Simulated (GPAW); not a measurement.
# VOF2 monolayer: a ladder in the plane-wave cutoff, part 2 of 2

Wanted: the cheapest choice of the plane-wave cutoff that holds the magnetic results of VOF2 monolayer.

GPAW 26.7.0; PBE with U = 3.2 eV on V d; plane waves with GPAW's PAW setups, scalar-relativistic.

So far, largest spin moment in the augmentation sphere (μB): step 2 (rung 1 (250 eV), start ferro +) 1.06; step 3 (rung 1 (250 eV), start antiferro q=(0,1/2,0) +-) 1.07; step 4 (rung 2 (325 eV), start ferro +) 1.08; step 5 (rung 2 (325 eV), start antiferro q=(0,1/2,0) +-) 1.08; step 6 (rung 3 (400 eV), start ferro +) 1.08.

## 7. Rung 3 (400 eV), start antiferro q=(0,1/2,0) +-

File order2.py:

```python
import json
import numpy as np
from ase import Atoms
from ase.parallel import paropen, parprint
from gpaw import GPAW

atoms = Atoms(['V', 'V', 'O', 'O', 'F', 'F', 'F', 'F'],
    cell=[[3.102883, 0.0, 0.0],
         [0.0, 7.266424, 0.0],
         [0.0, 0.0, 17.509763]],
    scaled_positions=[[0.519878, 0.25, 0.5],
         [0.519878, 0.75, 0.5],
         [0.519878, 0.0, 0.5],
         [0.519878, 0.5, 0.5],
         [0.019848, 0.25, 0.571668],
         [0.019848, 0.75, 0.571668],
         [0.019909, 0.25, 0.428332],
         [0.019909, 0.75, 0.428332]],
    pbc=True,
    magmoms=[2.0, -2.0, 0.0, 0.0, 0.0, 0.0, 0.0, 0.0])
atoms.calc = GPAW(mode={'name': 'pw', 'ecut': 400},
    xc='PBE',
    kpts={'size': (8, 4, 1), 'gamma': True},
    occupations={'name': 'fermi-dirac', 'width': 0.05},
    convergence={'density': 1e-05, 'energy': 1e-05},
    maxiter=200,
    setups={'V': ':d,3.2'},
    symmetry={'tolerance': 1e-4},
    txt='order2.txt')
e = atoms.get_potential_energy(force_consistent=True)
res = {'free_energy': e, 'energy_sigma0': atoms.get_potential_energy(), 'fermi_energy': atoms.calc.get_fermi_level()}
res['moments'] = atoms.get_magnetic_moments().tolist()
res['total'] = atoms.get_magnetic_moment()
parprint('site moments (muB):', np.round(res['moments'], 3))
parprint(f"total moment: {res['total']:.3f} muB")
parprint(f'free energy: {e:.6f} eV')
atoms.calc.write('order2.gpw')
with paropen('results.json', 'w') as f:
    json.dump(res, f)
```

Launch:

```console
> OMP_NUM_THREADS=1 python3 order2.py > order2.log
```

Output:

```text
site moments (muB): [ 1.078 -1.078 -0.    -0.     0.007 -0.007  0.007 -0.007]
total moment: 0.000 muB
free energy: -42.382056 eV

--- order2.txt ---
Input parameters:
  mode=PW(ecut=400),
  convergence={'density': 1e-05, 'energy': 1e-05},
  kpts=MonkhorstPack(size=(8, 4, 1), gamma=True),
  maxiter=200,
  occupations=Occupations(name='fermi-dirac', width=0.05),
  setups={'V': ':d,3.2'},
[...]
|         40 |        -0.792 |     0.000 |        -0.792 |     0.000 |
|        ... |               |           |               |           |
|         43 |         1.850 |     0.000 |         1.850 |     0.000 |

Gap: 1.902 eV
Transition (v -> c):
  (s=0, k=0, n=32, [0.00, 0.00, 0.00]) -> (s=1, k=15, n=33, [0.50, 0.00, 0.00])
Direct/indirect transitions are different
Direct gap: 2.028 eV
Transition at: (s=0->1, k=0, n=32, [0.00, 0.00, 0.00])


[key lines of the parts left out:]
Free energy:     -42.382056
Converged in 17 steps
dipole moment: (-32.191902, -20.588061, 0.000011)  # |e|*Ang
Fermi level: -5.105
```

Wall time 3.4 min (1 MPI rank of Intel Xeon Platinum 8488C (Sapphire Rapids), shared host); peak memory 0.48 GiB.

This step gave:

| Item | Value |
| --- | --- |
| magnetization | 0 μB |
| final state | antiferromagnetic |
| largest moment | 1.078 μB |

This start lies -9.1 meV a seeded atom from the first, a change of -10.0 meV since rung 2; its largest moment is 1.08 μB.

## 8. Rung 4 (500 eV), start ferro +

File order1.py:

```python
import json
import numpy as np
from ase import Atoms
from ase.parallel import paropen, parprint
from gpaw import GPAW

atoms = Atoms(['V', 'O', 'F', 'F'],
    cell=[[3.102883, 0.0, 0.0],
         [0.0, 3.633212, 0.0],
         [0.0, 0.0, 17.509763]],
    scaled_positions=[[0.519878, 0.5, 0.5],
         [0.519878, 0.0, 0.5],
         [0.019848, 0.5, 0.571668],
         [0.019909, 0.5, 0.428332]],
    pbc=True,
    magmoms=[2.0, 0.0, 0.0, 0.0])
atoms.calc = GPAW(mode={'name': 'pw', 'ecut': 500},
    xc='PBE',
    kpts={'size': (8, 8, 1), 'gamma': True},
    occupations={'name': 'fermi-dirac', 'width': 0.05},
    convergence={'density': 1e-05, 'energy': 1e-05},
    maxiter=200,
    setups={'V': ':d,3.2'},
    symmetry={'tolerance': 1e-4},
    txt='order1.txt')
e = atoms.get_potential_energy(force_consistent=True)
res = {'free_energy': e, 'energy_sigma0': atoms.get_potential_energy(), 'fermi_energy': atoms.calc.get_fermi_level()}
res['moments'] = atoms.get_magnetic_moments().tolist()
res['total'] = atoms.get_magnetic_moment()
parprint('site moments (muB):', np.round(res['moments'], 3))
parprint(f"total moment: {res['total']:.3f} muB")
parprint(f'free energy: {e:.6f} eV')
atoms.calc.write('order1.gpw')
with paropen('results.json', 'w') as f:
    json.dump(res, f)
```

Launch:

```console
> OMP_NUM_THREADS=1 python3 order1.py > order1.log
```

Output:

```text
site moments (muB): [ 1.081 -0.09   0.     0.   ]
total moment: 1.000 muB
free energy: -24.581907 eV

--- order1.txt ---
Input parameters:
  mode=PW(ecut=500),
  convergence={'density': 1e-05, 'energy': 1e-05},
  kpts=MonkhorstPack(size=(8, 8, 1), gamma=True),
  maxiter=200,
  occupations=Occupations(name='fermi-dirac', width=0.05),
  setups={'V': ':d,3.2'},
  symmetry=Symmetry(tolerance=0.0001),
  xc=XC(name='PBE')

[...]
|         21 |         1.370 |     0.000 |         1.463 |     0.000 |
|         22 |         1.877 |     0.000 |         1.887 |     0.000 |
|         23 |         2.478 |     0.000 |         2.501 |     0.000 |
|         24 |         3.627 |     0.000 |         3.644 |     0.000 |

Gap: 1.438 eV
Transition (v -> c):
  (s=0, k=0, n=16, [0.00, 0.00, 0.00]) -> (s=0, k=20, n=17, [0.50, 0.00, 0.00])
Direct/indirect transitions are different
Direct gap: 1.515 eV
Transition at: (s=0, k=0, n=16, [0.00, 0.00, 0.00])


[key lines of the parts left out:]
Free energy:     -24.581907
Converged in 16 steps
dipole moment: (-15.978845, -10.226291, 0.000006)  # |e|*Ang
Fermi level: -5.272
```

Wall time 1.7 min (1 MPI rank); peak memory 0.36 GiB.

Read from the output:

* magnetization: 1.000 μB
* final state: ferromagnetic
* largest moment: 1.081 μB

The largest moment is that of rung 3, at 1.4 times its CPU time.

## 9. Rung 4 (500 eV), start antiferro q=(0,1/2,0) +-

order2.py is the script of step 7 with these lines changed:

```diff
@@ -20,3 +20,3 @@
     magmoms=[2.0, -2.0, 0.0, 0.0, 0.0, 0.0, 0.0, 0.0])
-atoms.calc = GPAW(mode={'name': 'pw', 'ecut': 400},
+atoms.calc = GPAW(mode={'name': 'pw', 'ecut': 500},
     xc='PBE',
```

Launch:

```console
> OMP_NUM_THREADS=1 python3 order2.py > order2.log
```

Output:

```text
site moments (muB): [ 1.078 -1.078 -0.    -0.     0.007 -0.007  0.007 -0.007]
total moment: -0.000 muB
free energy: -49.161370 eV

--- order2.txt ---
Input parameters:
  mode=PW(ecut=500),
  convergence={'density': 1e-05, 'energy': 1e-05},
  kpts=MonkhorstPack(size=(8, 4, 1), gamma=True),
  maxiter=200,
  occupations=Occupations(name='fermi-dirac', width=0.05),
  setups={'V': ':d,3.2'},
[...]
|         39 |        -1.254 |     0.000 |        -1.254 |     0.000 |
|         40 |        -0.799 |     0.000 |        -0.799 |     0.000 |
|        ... |               |           |               |           |
|         43 |         1.882 |     0.000 |         1.882 |     0.000 |

Gap: 1.970 eV
Transition (v -> c):
  (s=0, k=0, n=32, [0.00, 0.00, 0.00]) -> (s=0, k=15, n=33, [0.50, 0.00, 0.00])
Direct/indirect transitions are different
Direct gap: 2.095 eV
Transition at: (s=0, k=0, n=32, [0.00, 0.00, 0.00])


[key lines of the parts left out:]
Free energy:     -49.161370
Converged in 17 steps
dipole moment: (-31.957615, -20.452688, 0.000011)  # |e|*Ang
Fermi level: -5.119
```

Wall time 5.1 min (1 MPI rank); peak memory 0.64 GiB.

This step gave:

```
magnetization  : 0 μB
final state    : antiferromagnetic
largest moment : 1.078 μB
```

This start lies +1.2 meV a seeded atom from the first, a change of +10.4 meV since rung 3; its largest moment is 1.08 μB.

## 10. Rung 5 (650 eV), start ferro +

order1.py is the script of step 8 with these lines changed:

```diff
@@ -16,3 +16,3 @@
     magmoms=[2.0, 0.0, 0.0, 0.0])
-atoms.calc = GPAW(mode={'name': 'pw', 'ecut': 500},
+atoms.calc = GPAW(mode={'name': 'pw', 'ecut': 650},
     xc='PBE',
```

Launch:

```console
> OMP_NUM_THREADS=1 python3 order1.py > order1.log
```

Output:

```text
site moments (muB): [ 1.081e+00 -9.000e-02  1.000e-03  1.000e-03]
total moment: 1.000 muB
free energy: -25.148888 eV

--- order1.txt ---
Input parameters:
  mode=PW(ecut=650),
  convergence={'density': 1e-05, 'energy': 1e-05},
  kpts=MonkhorstPack(size=(8, 8, 1), gamma=True),
  maxiter=200,
  occupations=Occupations(name='fermi-dirac', width=0.05),
  setups={'V': ':d,3.2'},
  symmetry=Symmetry(tolerance=0.0001),
[...]
|         21 |         1.391 |     0.000 |         1.488 |     0.000 |
|         22 |         1.903 |     0.000 |         1.916 |     0.000 |
|         23 |         2.596 |     0.000 |         2.620 |     0.000 |
|         24 |         3.722 |     0.000 |         3.741 |     0.000 |

Gap: 1.434 eV
Transition (v -> c):
  (s=0, k=0, n=16, [0.00, 0.00, 0.00]) -> (s=0, k=20, n=17, [0.50, 0.00, 0.00])
Direct/indirect transitions are different
Direct gap: 1.512 eV
Transition at: (s=0, k=0, n=16, [0.00, 0.00, 0.00])


[key lines of the parts left out:]
Free energy:     -25.148888
Converged in 17 steps
dipole moment: (-15.956137, -10.199825, 0.000006)  # |e|*Ang
Fermi level: -5.268
```

It took 2.6 min on 1 MPI rank; peak memory 0.47 GiB.

This step gave:

```yaml
magnetization: 1 μB
final_state: ferromagnetic
largest_moment: 1.081 μB
```

The largest moment is that of rung 4, at 1.5 times its CPU time.

## 11. Rung 5 (650 eV), start antiferro q=(0,1/2,0) +-

order2.py is the script of step 9 with these lines changed:

```diff
@@ -20,3 +20,3 @@
     magmoms=[2.0, -2.0, 0.0, 0.0, 0.0, 0.0, 0.0, 0.0])
-atoms.calc = GPAW(mode={'name': 'pw', 'ecut': 500},
+atoms.calc = GPAW(mode={'name': 'pw', 'ecut': 650},
     xc='PBE',
```

Launch:

```console
> OMP_NUM_THREADS=1 python3 order2.py > order2.log
```

Output:

```text
site moments (muB): [ 1.077 -1.077  0.     0.     0.007 -0.007  0.007 -0.007]
total moment: -0.000 muB
free energy: -50.295550 eV

--- order2.txt ---
Input parameters:
  mode=PW(ecut=650),
  convergence={'density': 1e-05, 'energy': 1e-05},
  kpts=MonkhorstPack(size=(8, 4, 1), gamma=True),
  maxiter=200,
  occupations=Occupations(name='fermi-dirac', width=0.05),
  setups={'V': ':d,3.2'},
[...]
|         40 |        -0.797 |     0.000 |        -0.797 |     0.000 |
|        ... |               |           |               |           |
|         43 |         1.909 |     0.000 |         1.909 |     0.000 |

Gap: 1.967 eV
Transition (v -> c):
  (s=1, k=0, n=32, [0.00, 0.00, 0.00]) -> (s=0, k=15, n=33, [0.50, 0.00, 0.00])
Direct/indirect transitions are different
Direct gap: 2.092 eV
Transition at: (s=1->0, k=0, n=32, [0.00, 0.00, 0.00])


[key lines of the parts left out:]
Free energy:     -50.295550
Converged in 18 steps
dipole moment: (-31.912196, -20.399767, 0.000011)  # |e|*Ang
Fermi level: -5.116
```

Wall time 7.7 min (1 MPI rank); peak memory 0.88 GiB.

Numbers from this step:

```
magnetization  : 0 μB
final state    : antiferromagnetic
largest moment : 1.077 μB
```

This start lies +1.1 meV a seeded atom from the first, a change of -0.1 meV since rung 4; its largest moment is 1.08 μB.

## 12. Rung 6 (800 eV), start ferro +

order1.py is the script of step 10 with these lines changed:

```diff
@@ -16,3 +16,3 @@
     magmoms=[2.0, 0.0, 0.0, 0.0])
-atoms.calc = GPAW(mode={'name': 'pw', 'ecut': 650},
+atoms.calc = GPAW(mode={'name': 'pw', 'ecut': 800},
     xc='PBE',
```

Launch:

```console
> OMP_NUM_THREADS=1 python3 order1.py > order1.log
```

Output:

```text
site moments (muB): [ 1.081e+00 -9.000e-02  1.000e-03  1.000e-03]
total moment: 1.000 muB
free energy: -25.262024 eV

--- order1.txt ---
Input parameters:
  mode=PW(ecut=800),
  convergence={'density': 1e-05, 'energy': 1e-05},
  kpts=MonkhorstPack(size=(8, 8, 1), gamma=True),
  maxiter=200,
  occupations=Occupations(name='fermi-dirac', width=0.05),
  setups={'V': ':d,3.2'},
  symmetry=Symmetry(tolerance=0.0001),
[...]
|         21 |         1.391 |     0.000 |         1.488 |     0.000 |
|         22 |         1.903 |     0.000 |         1.916 |     0.000 |
|         23 |         2.604 |     0.000 |         2.630 |     0.000 |
|         24 |         3.728 |     0.000 |         3.749 |     0.000 |

Gap: 1.435 eV
Transition (v -> c):
  (s=0, k=0, n=16, [0.00, 0.00, 0.00]) -> (s=0, k=20, n=17, [0.50, 0.00, 0.00])
Direct/indirect transitions are different
Direct gap: 1.512 eV
Transition at: (s=0, k=0, n=16, [0.00, 0.00, 0.00])


[key lines of the parts left out:]
Free energy:     -25.262024
Converged in 17 steps
dipole moment: (-15.960328, -10.196071, 0.000006)  # |e|*Ang
Fermi level: -5.269
```

The job ended after 3.5 min (1 MPI rank; peak memory 0.58 GiB).

This step gave:

```
magnetization  : 1 μB
final state    : ferromagnetic
largest moment : 1.081 μB
```

The largest moment is that of rung 5, at 1.4 times its CPU time.

## 13. Rung 6 (800 eV), start antiferro q=(0,1/2,0) +-

order2.py is the script of step 11 with these lines changed:

```diff
@@ -20,3 +20,3 @@
     magmoms=[2.0, -2.0, 0.0, 0.0, 0.0, 0.0, 0.0, 0.0])
-atoms.calc = GPAW(mode={'name': 'pw', 'ecut': 650},
+atoms.calc = GPAW(mode={'name': 'pw', 'ecut': 800},
     xc='PBE',
```

Launch:

```console
> OMP_NUM_THREADS=1 python3 order2.py > order2.log
```

Output:

```text
site moments (muB): [ 1.077 -1.077 -0.    -0.     0.007 -0.007  0.007 -0.007]
total moment: -0.000 muB
free energy: -50.521541 eV

--- order2.txt ---
Input parameters:
  mode=PW(ecut=800),
  convergence={'density': 1e-05, 'energy': 1e-05},
  kpts=MonkhorstPack(size=(8, 4, 1), gamma=True),
  maxiter=200,
  occupations=Occupations(name='fermi-dirac', width=0.05),
  setups={'V': ':d,3.2'},
[...]
|         40 |        -0.800 |     0.000 |        -0.800 |     0.000 |
|        ... |               |           |               |           |
|         43 |         1.910 |     0.000 |         1.910 |     0.000 |

Gap: 1.967 eV
Transition (v -> c):
  (s=0, k=0, n=32, [0.00, 0.00, 0.00]) -> (s=1, k=15, n=33, [0.50, 0.00, 0.00])
Direct/indirect transitions are different
Direct gap: 2.092 eV
Transition at: (s=0->1, k=0, n=32, [0.00, 0.00, 0.00])


[key lines of the parts left out:]
Free energy:     -50.521541
Converged in 18 steps
dipole moment: (-31.920581, -20.392254, 0.000011)  # |e|*Ang
Fermi level: -5.117
```

It took 9.7 min on 1 MPI rank; peak memory 1.1 GiB.

Read from the output:

| Quantity | Value |
| --- | --- |
| magnetization | 0 μB |
| final state | antiferromagnetic |
| largest moment | 1.077 μB |

This start lies +1.3 meV a seeded atom from the first, a change of +0.1 meV since rung 5; its largest moment is 1.08 μB.

## 14. Side by side

Ladder, by row:

```
rung  cutoff (eV)  state from the first start  state from the second start  second less first (meV a seeded atom)  moment, first (μB)  moment, second (μB)  CPU time (s)
   1          250               ferromagnetic            antiferromagnetic                                 -84.41               1.064                1.069         118.3
   2          325               ferromagnetic            antiferromagnetic                                 0.8304               1.077                1.077         176.6
   3          400               ferromagnetic            antiferromagnetic                                 -9.132               1.081                1.078         275.1
   4          500               ferromagnetic            antiferromagnetic                                  1.222               1.081                1.078           404
   5          650               ferromagnetic            antiferromagnetic                                  1.113               1.081                1.077           619
   6          800               ferromagnetic            antiferromagnetic                                  1.254               1.081                1.077         793.7
```

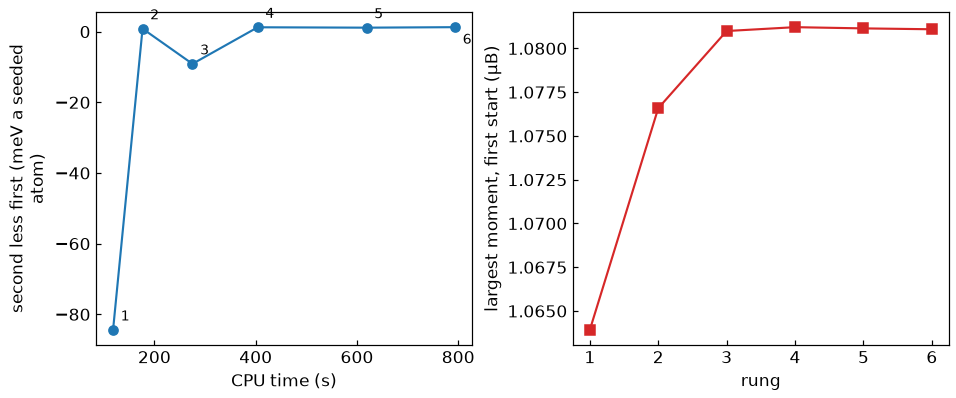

Result against cost, rungs numbered as in the table, and the moment by rung.

## 15. What came out

```json
{
  "range of the moment in the table, first start": "1.06 to 1.08 μB",
  "range of CPU time": "2 min to 13 min",
  "range of the energy difference": "-84.4 to 1.25 meV a seeded atom",
  "first rung from which all stay within 2 meV of the last": "4"
}
```

**Reading.** From rung 4 on the result stays within 0.14 meV of the last rung, inside the margin of 2 meV set for it, at 51 % of the last rung's cost. The sign of the difference changes along the ladder, so the order that comes out lowest hangs on the rung. The difference itself is smaller than the margin, so which start is lower is not settled. Under a U a part-filled d shell can order its orbitals; no such lower state was searched for, and the cell's symmetry can forbid it.

[Logs and program files are shortened in this print: banners, set-up blocks, solver, clock and traceback lines can be left out without a mark of their own.]

[Logs are printed without paths, hosts, clocks, repeated set-up lines and the standing remarks that a program may print on its own settings, such as how far it seeks lower states.]

[Hosts, paths, dates, database ids (printed as entryN), source tags and the programs' standing remarks are cut or masked in the printed files.]

[Where a cell is said to come from a database of computed structures, the database is the Materials Project.]
